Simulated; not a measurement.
# CaC₂: a line through an energy map

Aim: follow the energy of CaC2 (I4/mmm, No. 139; 3 atoms in the cell) along one coordinate, volume per atom, with the other held at c/a of the conventional cell = 1.653.

Method: DFT r2SCAN, scalar-relativistic, plane waves, PAW.

18 further runs of the same task are left out: 1 that didn't finish, 17 set aside as unsound or not needed.

### Step 1. Starting point

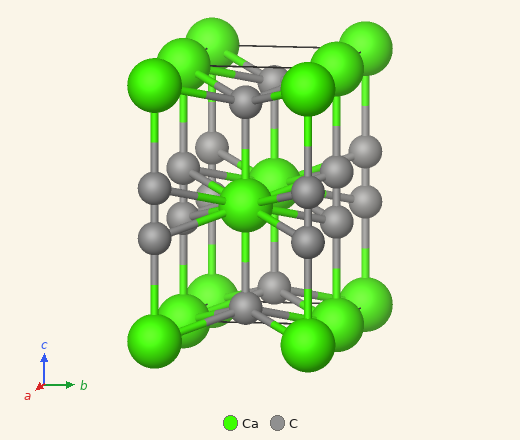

The starting structure, seen slightly off an axis (calcium green, carbon grey). 2×1×1 cells are drawn. Atoms on the faces are drawn again on the opposite ones. The cell drawn here is the conventional one.

Structure file:

```xyz
3
Lattice="-1.9334 1.9334 3.1962 1.9334 -1.9334 3.1962 1.9334 1.9334 -3.1962" Properties=species:S:1:pos:R:3 pbc="T T T"
Ca    0.0000    0.0000    0.0000
C     0.0000    0.0000    3.8221
C     0.0000    0.0000    2.5703
```

It goes back to an entry of the Materials Project, which need not be the stable form.

This cell was relaxed beforehand with the same method: volume 15.93 Å³/atom, gap on the mesh 1.66 eV.

### Step 2. Plan of the line

The energy is mapped over volume and the cell's shape.

The axes are (1) volume per atom: 7 values from 14.66 to 17.20 Å³; (2) c/a of the conventional cell: 7 values from 1.526 to 1.791.

Nothing else is relaxed (fractional coordinates fixed). Energies count from the relaxed crystal. Points are written as (first, second).

### Step 3. Point (14.66 Å³, 1.653)

Input file input.yaml:

```yaml
crystal:
  lattice:
    - [-1.8804103478, 1.8804103478, 3.1086473291]
    - [1.8804103478, -1.8804103478, 3.1086473291]
    - [1.8804103478, 1.8804103478, -3.1086473291]
  atoms:
    - { symbol: Ca, position: [0.0, 0.0, 0.0] }
    - { symbol: C, position: [0.5979128859, 0.5979128859, 0.0] }
    - { symbol: C, position: [0.4020871141, 0.4020871141, 0.0] }
basis:
  ecutwfc: 520.0
kpoints:
  mp_grid: { grid: [12, 12, 12] }
hamiltonian:
  xc: r2scan
scf:
  occupations: { method: gaussian, width: 0.05 }
output:
  forces: true
  stress: true
  eigenvalues: true
```

The run is started by

```bash
> dft run input.yaml --threads 1 --pin off --max-ram 2048MiB --backend cpu --events-out ev --progress --plain --runs-dir out
```

Output, cut to the lines that bear on the results:

```text
Warning: RAYON_NUM_THREADS=1 ignored (pool sized by the plan → 1); use --threads N
[...]
Pseudopotentials: kind: paw
Pseudopotential: Ca, paw, valence charge 10, recommended cutoff 500 eV (meta_gga), Ca.paw
Pseudopotential: C, paw, valence charge 4, recommended cutoff 500 eV (meta_gga), C.paw
Functional definition: r2SCAN
[...]
Crystal: 3 atoms, lattice volume = 43.968 Å³
Basis set: ecut = 520 eV, 1175 PW (Γ), exchange–correlation on 128×128×128 points (64 copies of the dense FFT grid, shifted against one another)
Bands: 13, of which v1, the nominal top of the filled ones, is band 9 counted from 1 (8 counted from 0)
Symmetry: 16 space group operations
Space group: I4/mmm (ITA 139), of the structure as read, at distance tolerance 3.5e-5 Å
k-points: 163 of 1728
[...]
SCF iter   1: F=—  HF=-2325.293072 eV  |F-HF|=—  |Δ(HF+E_count)|=         —  Δρ=6.40e-3  dr2=1.04e-2  dr2_τ=4.06e-1  ethr=1.77e-3  ⟨swp⟩=6.4  Hψ=14147  notcnv=0
[...]
SCF iter   6: F=-2325.320838 eV  HF=-2325.320838 eV  |F-HF|=2.48e-9  |Δ(HF+E_count)|=   1.90e-7  Δρ=3.53e-6  dr2=4.59e-9  dr2_τ=5.58e-10  ethr=5.56e-10  ⟨swp⟩=5.9  Hψ=10041  notcnv=0
[...]
SCF converged after 6 iterations
Free energy (F): -2325.320838 eV
[...]
E sigma→0 (E₀):  -2325.320838 eV
Fermi energy:    6.207971 eV
[...]
--- Forces (eV/Å), atoms counted from 1 ---
  atom   1  Ca    -0.00000000     0.00000000     0.00000000
  atom   2  C      0.00000000     0.00000000     2.62911895
  atom   3  C      0.00000000     0.00000000    -2.62911895
[...]
--- Stress (GPa, compression-positive) ---
        4.768979       0.000000       0.000000
        0.000000       4.768979      -0.000000
        0.000000      -0.000000      19.465205
  P = ⅓ Tr σ = 9.6677 GPa (96.677 kbar)
--- Band table (eV; the first three rows and the last of 163) ---
  k-point 0: bands = ["-34.6616", "-14.8084", "-14.8084", "-14.6721", "-8.5092", "2.5695", "3.1805", "4.4468", "4.4468", "9.1292", "9.1292", "10.4899", "11.6700"]
[...]
```

Wall time 13 s (1 thread of Arm Neoverse V1, shared host); peak memory 0.52 GiB.

On the map this point reads 36 meV/atom.

### Step 4. Grid point (15.08 Å³, 1.653)

input.yaml: that of step 3 with these lines changed.

```diff
@@ -2,5 +2,5 @@
   lattice:
-    - [-1.8804103478, 1.8804103478, 3.1086473291]
-    - [1.8804103478, -1.8804103478, 3.1086473291]
-    - [1.8804103478, 1.8804103478, -3.1086473291]
+    - [-1.8984137043, 1.8984137043, 3.1384100274]
+    - [1.8984137043, -1.8984137043, 3.1384100274]
+    - [1.8984137043, 1.8984137043, -3.1384100274]
   atoms:
```

The run is started by

```bash
> dft run input.yaml --threads 1 --pin off --max-ram 2048MiB --backend cpu --events-out ev --progress --plain --runs-dir out
```

Output, cut to the lines that bear on the results:

```text
Warning: RAYON_NUM_THREADS=1 ignored (pool sized by the plan → 1); use --threads N
[...]
[... 4 set-up lines as earlier in the session ...]
[...]
Crystal: 3 atoms, lattice volume = 45.243 Å³
Basis set: ecut = 520 eV, 1223 PW (Γ), exchange–correlation on 128×128×128 points (64 copies of the dense FFT grid, shifted against one another)
Bands: 13, of which v1, the nominal top of the filled ones, is band 9 counted from 1 (8 counted from 0)
[... 1 set-up line as earlier in the session ...]
Space group: I4/mmm (ITA 139), of the structure as read, at distance tolerance 3.6e-5 Å
k-points: 163 of 1728
[...]
SCF iter   1: F=—  HF=-2325.356590 eV  |F-HF|=—  |Δ(HF+E_count)|=         —  Δρ=6.33e-3  dr2=1.06e-2  dr2_τ=3.78e-1  ethr=1.77e-3  ⟨swp⟩=6.4  Hψ=14054  notcnv=0
[...]
SCF iter   6: F=-2325.382927 eV  HF=-2325.382927 eV  |F-HF|=3.04e-9  |Δ(HF+E_count)|=   2.04e-7  Δρ=4.14e-6  dr2=5.62e-9  dr2_τ=6.38e-10  ethr=5.56e-10  ⟨swp⟩=6.0  Hψ=10382  notcnv=0
[...]
SCF converged after 6 iterations
Free energy (F): -2325.382927 eV
[...]
E sigma→0 (E₀):  -2325.382927 eV
Fermi energy:    5.965623 eV
[...]
--- Forces (eV/Å), atoms counted from 1 ---
  atom   1  Ca    -0.00000000     0.00000000     0.00000000
  atom   2  C      0.00000000    -0.00000000     1.67865124
  atom   3  C      0.00000000    -0.00000000    -1.67865124
[...]
--- Stress (GPa, compression-positive) ---
        2.955261      -0.000000       0.000000
       -0.000000       2.955261       0.000000
        0.000000       0.000000      12.139382
  P = ⅓ Tr σ = 6.0166 GPa (60.166 kbar)
--- Band table (eV; the first three rows and the last of 163) ---
  k-point 0: bands = ["-35.0487", "-15.1910", "-15.1910", "-15.0564", "-8.6600", "2.3731", "2.8318", "4.2196", "4.2196", "8.8565", "8.8565", "10.1963", "11.2833"]
[...]
```

Run time: 15 s. Hardware: 1 thread of Arm Neoverse V1, shared host; peak memory 0.52 GiB.

Energy on the map's scale: 15 meV/atom.

### Step 5. The run at (15.51 Å³, 1.653)

input.yaml: that of step 4 with these lines changed.

```diff
@@ -2,5 +2,5 @@
   lattice:
-    - [-1.8984137043, 1.8984137043, 3.1384100274]
-    - [1.8984137043, -1.8984137043, 3.1384100274]
-    - [1.8984137043, 1.8984137043, -3.1384100274]
+    - [-1.9160407317, 1.9160407317, 3.167550588]
+    - [1.9160407317, -1.9160407317, 3.167550588]
+    - [1.9160407317, 1.9160407317, -3.167550588]
   atoms:
```

The run is started by

```bash
> dft run input.yaml --threads 1 --pin off --max-ram 2048MiB --backend cpu --events-out ev --progress --plain --runs-dir out
```

Output, cut to the lines that bear on the results:

```text
[...]
SCF converged after 6 iterations
Free energy (F): -2325.417722 eV
[...]
E sigma→0 (E₀):  -2325.417722 eV
Fermi energy:    5.736227 eV
[...]
--- Forces (eV/Å), atoms counted from 1 ---
  atom   1  Ca    -0.00000000     0.00000000     0.00000000
  atom   2  C     -0.00000000    -0.00000000     0.80688222
  atom   3  C     -0.00000000    -0.00000000    -0.80688222
[...]
--- Stress (GPa, compression-positive) ---
        1.373551       0.000000       0.000000
        0.000000       1.373551       0.000000
        0.000000       0.000000       5.703848
  P = ⅓ Tr σ = 2.8170 GPa (28.170 kbar)
--- Band table (eV; the first three rows and the last of 163) ---
  k-point 0: bands = ["-35.4183", "-15.5561", "-15.5561", "-15.4233", "-8.7988", "2.1889", "2.5020", "4.0061", "4.0061", "8.5973", "8.5973", "9.9164", "10.9165"]
[...]
```

It took 17 s on 1 thread of Arm Neoverse V1, shared host; peak memory 0.53 GiB.

Energy on the map's scale: 3.7 meV/atom.

### Step 6. Point (16.36 Å³, 1.653)

input.yaml: that of step 5 with these lines changed.

```diff
@@ -2,5 +2,5 @@
   lattice:
-    - [-1.9160407317, 1.9160407317, 3.167550588]
-    - [1.9160407317, -1.9160407317, 3.167550588]
-    - [1.9160407317, 1.9160407317, -3.167550588]
+    - [-1.9504328211, 1.9504328211, 3.2244067296]
+    - [1.9504328211, -1.9504328211, 3.2244067296]
+    - [1.9504328211, 1.9504328211, -3.2244067296]
   atoms:
```

The run is started by

```bash
> dft run input.yaml --threads 1 --pin off --max-ram 2048MiB --backend cpu --events-out ev --progress --plain --runs-dir out
```

Output, cut to the lines that bear on the results:

```text
Warning: RAYON_NUM_THREADS=1 ignored (pool sized by the plan → 1); use --threads N
[...]
[... 4 set-up lines as earlier in the session ...]
[...]
Crystal: 3 atoms, lattice volume = 49.065 Å³
Basis set: ecut = 520 eV, 1299 PW (Γ), exchange–correlation on 128×128×128 points (64 copies of the dense FFT grid, shifted against one another)
Bands: 13, of which v1, the nominal top of the filled ones, is band 9 counted from 1 (8 counted from 0)
[... 1 set-up line as earlier in the session ...]
Space group: I4/mmm (ITA 139), of the structure as read, at distance tolerance 3.7e-5 Å
k-points: 163 of 1728
[...]
SCF iter   1: F=—  HF=-2325.396032 eV  |F-HF|=—  |Δ(HF+E_count)|=         —  Δρ=6.17e-3  dr2=1.17e-2  dr2_τ=3.07e-1  ethr=1.77e-3  ⟨swp⟩=6.3  Hψ=13940  notcnv=0
[...]
SCF iter   6: F=-2325.418575 eV  HF=-2325.418575 eV  |F-HF|=5.44e-9  |Δ(HF+E_count)|=   2.48e-7  Δρ=5.78e-6  dr2=9.37e-9  dr2_τ=1.04e-9  ethr=5.56e-10  ⟨swp⟩=6.0  Hψ=10852  notcnv=0
[...]
SCF converged after 6 iterations
Free energy (F): -2325.418575 eV
[...]
E sigma→0 (E₀):  -2325.418575 eV
Fermi energy:    5.310427 eV
[...]
--- Forces (eV/Å), atoms counted from 1 ---
  atom   1  Ca    -0.00000000     0.00000000     0.00000000
  atom   2  C      0.00000000    -0.00000000    -0.73774271
  atom   3  C      0.00000000    -0.00000000     0.73774271
[...]
--- Stress (GPa, compression-positive) ---
       -1.229961      -0.000000       0.000000
       -0.000000      -1.229961       0.000000
       -0.000000      -0.000000      -4.990297
  P = ⅓ Tr σ = -2.4834 GPa (-24.834 kbar)
--- Band table (eV; the first three rows and the last of 163) ---
  k-point 0: bands = ["-36.1140", "-16.2426", "-16.2426", "-16.1138", "-9.0468", "1.8513", "1.8895", "3.6140", "3.6140", "8.1128", "8.1128", "9.3906", "10.2319"]
[...]
```

Wall time 17 s (1 thread of Arm Neoverse V1, shared host); peak memory 0.53 GiB.

On the map this point reads 3.4 meV/atom.

### Step 7. Point (16.78 Å³, 1.653)

input.yaml: that of step 6 with these lines changed.

```diff
@@ -2,5 +2,5 @@
   lattice:
-    - [-1.9504328211, 1.9504328211, 3.2244067296]
-    - [1.9504328211, -1.9504328211, 3.2244067296]
-    - [1.9504328211, 1.9504328211, -3.2244067296]
+    - [-1.9671831653, 1.9671831653, 3.2520979794]
+    - [1.9671831653, -1.9671831653, 3.2520979794]
+    - [1.9671831653, 1.9671831653, -3.2520979794]
   atoms:
```

The run is started by

```bash
> dft run input.yaml --threads 1 --pin off --max-ram 2048MiB --backend cpu --events-out ev --progress --plain --runs-dir out
```

Output, cut to the lines that bear on the results:

```text
[...]
SCF converged after 6 iterations
Free energy (F): -2325.389944 eV
[...]
E sigma→0 (E₀):  -2325.389944 eV
Fermi energy:    5.113600 eV
[...]
--- Forces (eV/Å), atoms counted from 1 ---
  atom   1  Ca    -0.00000000     0.00000000    -0.00000000
  atom   2  C     -0.00000000    -0.00000000    -1.42015441
  atom   3  C      0.00000000     0.00000000     1.42015441
[...]
--- Stress (GPa, compression-positive) ---
       -2.296019       0.000000       0.000000
        0.000000      -2.296019      -0.000000
        0.000000       0.000000      -9.407151
  P = ⅓ Tr σ = -4.6664 GPa (-46.664 kbar)
--- Band table (eV; the first three rows and the last of 163) ---
  k-point 0: bands = ["-36.4410", "-16.5650", "-16.5650", "-16.4385", "-9.1573", "1.6052", "1.6966", "3.4340", "3.4340", "7.8864", "7.8864", "9.1437", "9.9126"]
[...]
```

Wall time 19 s (1 thread of Arm Neoverse V1, shared host); peak memory 0.54 GiB.

On the map this point reads 13 meV/atom.

### Step 8. The run at (17.20 Å³, 1.653)

input.yaml: that of step 7 with these lines changed.

```diff
@@ -2,5 +2,5 @@
   lattice:
-    - [-1.9671831653, 1.9671831653, 3.2520979794]
-    - [1.9671831653, -1.9671831653, 3.2520979794]
-    - [1.9671831653, 1.9671831653, -3.2520979794]
+    - [-1.9836530117, 1.9836530117, 3.2793255173]
+    - [1.9836530117, -1.9836530117, 3.2793255173]
+    - [1.9836530117, 1.9836530117, -3.2793255173]
   atoms:
```

The run is started by

```bash
> dft run input.yaml --threads 1 --pin off --max-ram 2048MiB --backend cpu --events-out ev --progress --plain --runs-dir out
```

Output, cut to the lines that bear on the results:

```text
Warning: RAYON_NUM_THREADS=1 ignored (pool sized by the plan → 1); use --threads N
[...]
[... 4 set-up lines as earlier in the session ...]
[...]
Crystal: 3 atoms, lattice volume = 51.615 Å³
Basis set: ecut = 520 eV, 1373 PW (Γ), exchange–correlation on 144×144×144 points (64 copies of the dense FFT grid, shifted against one another)
Bands: 13, of which v1, the nominal top of the filled ones, is band 9 counted from 1 (8 counted from 0)
[... 2 set-up lines as earlier in the session ...]
k-points: 163 of 1728
[...]
SCF iter   1: F=—  HF=-2325.324689 eV  |F-HF|=—  |Δ(HF+E_count)|=         —  Δρ=6.14e-3  dr2=1.30e-2  dr2_τ=2.70e-1  ethr=1.77e-3  ⟨swp⟩=6.2  Hψ=13902  notcnv=0
[...]
SCF iter   6: F=-2325.345002 eV  HF=-2325.345002 eV  |F-HF|=4.20e-9  |Δ(HF+E_count)|=   2.63e-7  Δρ=6.14e-6  dr2=1.02e-8  dr2_τ=1.48e-9  ethr=5.56e-10  ⟨swp⟩=6.0  Hψ=10772  notcnv=0
[...]
SCF converged after 6 iterations
Free energy (F): -2325.345002 eV
[...]
E sigma→0 (E₀):  -2325.345002 eV
Fermi energy:    4.926246 eV
[...]
--- Forces (eV/Å), atoms counted from 1 ---
  atom   1  Ca    -0.00000000     0.00000000    -0.00000000
  atom   2  C      0.00000000    -0.00000000    -2.04943110
  atom   3  C      0.00000000    -0.00000000     2.04943110
[...]
--- Stress (GPa, compression-positive) ---
       -3.231272       0.000000       0.000000
        0.000000      -3.231272       0.000000
        0.000000      -0.000000     -13.300915
  P = ⅓ Tr σ = -6.5878 GPa (-65.878 kbar)
--- Band table (eV; the first three rows and the last of 163) ---
  k-point 0: bands = ["-36.7554", "-16.8748", "-16.8748", "-16.7507", "-9.2599", "1.3343", "1.5504", "3.2636", "3.2636", "7.6697", "7.6697", "8.9066", "9.6072"]
[...]
```

Wall time 21 s (1 thread of Arm Neoverse V1, shared host); peak memory 0.61 GiB.

On the map this point reads 28 meV/atom.

### Step 9. What came out

| volume per atom (Å³) | step | energy (meV/atom) | slope (meV/atom per Å³) | pressure (GPa) | band gap on the k-mesh (eV) | largest force on an atom (eV/Å) |
| --- | --- | --- | --- | --- | --- | --- |
| 14.66 | 3 | 36 | −60 | 9.7 | 1.48 | 2.63 |
| 15.08 | 4 | 15 | −38 | 6.0 | 1.54 | 1.68 |
| 15.51 | 5 | 3.7 | −18 | 2.8 | 1.60 | 0.81 |
| 15.93 | – | 0 | 0 | 0.0 | 1.66 | 0.00 |
| 16.36 | 6 | 3.4 | 15 | −2.5 | 1.71 | 0.74 |
| 16.78 | 7 | 13 | 29 | −4.7 | 1.75 | 1.42 |
| 17.20 | 8 | 28 | 41 | −6.6 | 1.79 | 2.05 |

Energies count from the relaxed crystal. Rows without a step come from runs not printed here or follow by symmetry. Slopes come from the forces (and the stress, where the cell changes), not from differences of energies.

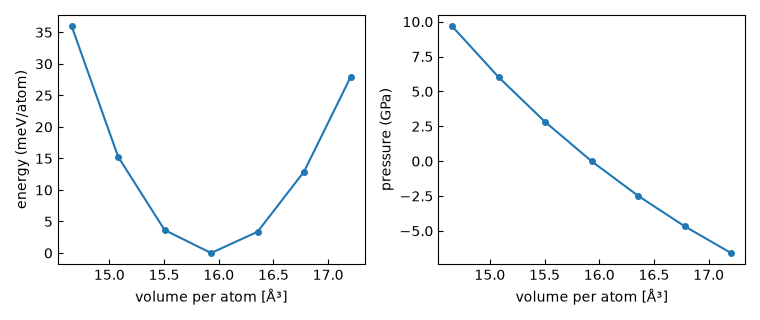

Energy and pressure along the line.

What this shows: Along the line the energy is lowest at 15.93 Å³, 0 meV/atom from the zero. Energies and slopes round the minimum, fitted together, put the minimum at 15.930 Å³, with a curvature of about 39 meV/atom per (Å³)². V·d²E/dV² there is about 99 GPa, a bulk modulus under this line's constraint. The highest point computed, at 14.66 Å³, lies 36 meV/atom above the lowest. This is one cut through a surface in two coordinates; it holds the lowest point sampled, which need not be a minimum.

These are semilocal Kohn-Sham gaps, which aren't the measured quantity. Such gaps usually fall short of the measured ones.
